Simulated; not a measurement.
# CsFe₂As₂: which moments are parallel?

CsFe₂As₂ (space group I4/mmm, No. 139). Collinear spins, PBEsol. Arrows show the moments; their direction in space is only a way to draw them. Other atoms are drawn small. Thin lines mark a cell that repeats in the calculation.

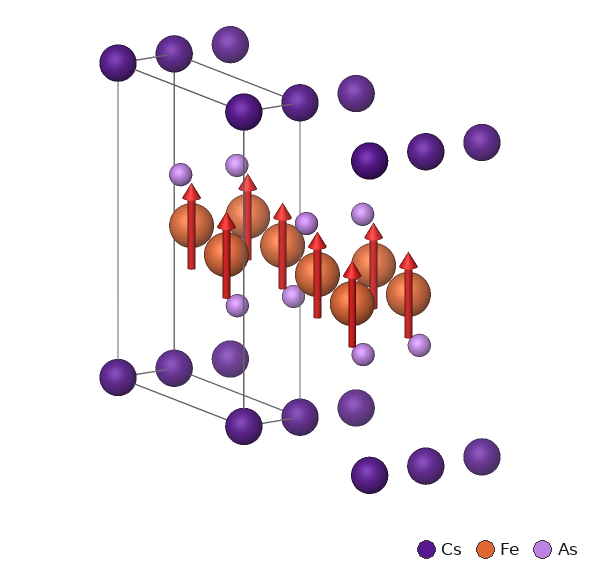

The Fe atoms carry 1.13 μB each, as the program attributes them to the atoms. All Fe moments point the same way: the order is ferromagnetic. Whether this order is the lowest in energy takes runs of other orders to tell.

Measured cost: 71 s on 4 threads of Arm Neoverse V2, shared host (SCF, PBEsol, spin-polarised, CsFe2As2, 5 atoms, k-mesh 14×14×14, cutoff 420 eV).
